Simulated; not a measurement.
**Single-point calculation of AlHSe$_{2}$**

System: AlHSe$_{2}$, SMILES [AlH]1[Se][Se]1.
Method: RKS B3LYP-D4/def2-TZVPP.

The geometry is a minimum found at another level. The geometry comes from this level: PBE0-D4/def2-TZVP.

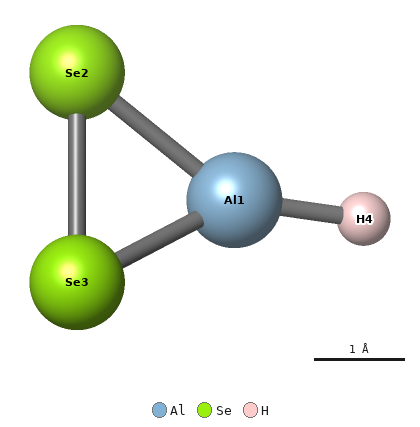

Figure 1. The structure as given in the input (ball-and-stick view, seen at a tilt; atoms are numbered from 1 in the order of the input). Sticks mark near contacts.

### The input
```yaml
crystal:
  periodic: [false, false, false]
  atoms:
    - {symbol: Al, position_ang: [0.428953, -0.226506, -0.281860]}
    - {symbol: Se, position_ang: [-0.231344, 1.244835, 1.321494]}
    - {symbol: Se, position_ang: [-1.822931, -0.159930, 0.028282]}
    - {symbol: H, position_ang: [1.625312, -0.858409, -1.067916]}
basis:
  gaussian: {orbitals: def2-TZVPP}
hamiltonian: {xc: {name: B3LYP}, dispersion: d4}
```

Run on 2 threads of Intel Xeon, 31 GiB of memory available, shared host.

Run as:
```bash
dft run in.yaml --threads 2 --pin off --events-out ev --progress --plain --max-ram 4352MiB
```

### The program's output
```
Functional definition: B3LYP
  name "B3LYP"
  cite "Stephens, Devlin, Chabalowski & Frisch, J. Phys. Chem. 98, 11623 (1994) doi:10.1021/j100096a001"
  cite "Becke, Phys. Rev. A 38, 3098 (1988) doi:10.1103/PhysRevA.38.3098"
  cite "Lee, Yang & Parr, Phys. Rev. B 37, 785 (1988) doi:10.1103/PhysRevB.37.785"
  cite "Vosko, Wilk & Nusair, Can. J. Phys. 58, 1200 (1980) doi:10.1139/p80-159"
  parameter a0 = 0.2
  parameter ax = 0.72
  parameter ac = 0.81
  exchange = (1 - a0 - ax)*slater_x + ax*b88_x + a0*exact_x
  correlation = (1 - ac)*vwn_rpa_c + ac*lyp_c
1170 factors; their error is unknown
mean field evaluation 1: about -137315.3225 eV, gradient 1.6e1 eV
mean field evaluation 2: about -137315.4184 eV, gradient 1.5e1 eV
mean field evaluation 4: about -137316.1210 eV, gradient 6.8e-1 eV
mean field evaluation 8: about -137316.7820 eV, gradient 1.3e-1 eV
mean field -137316.78200443 eV, -5046.2986620052 hartree, gradient 7.6e-5 eV, S^2 0.000000; 0 other end points of the search recorded, 0 dependent functions left out
reference -137316.78222175 eV, -5046.2986699914 hartree; 41, 41 occupied and 111, 111 virtual orbitals, 1170 factors
Total energy: -137316.99322430 eV, -5046.3064241920 hartree
```

### Key numbers

| quantity | value |
| --- | --- |
| outcome | converged |
| total energy | −137316.9932 eV |
| mean-field energy | −137316.7822 eV |
| dispersion energy | −0.2110 eV |
| SCF solution under orbital rotations | stable |
| wall time | 2.5 s (CPU time 4.7 s) |
| peak memory | 0.43 GiB |
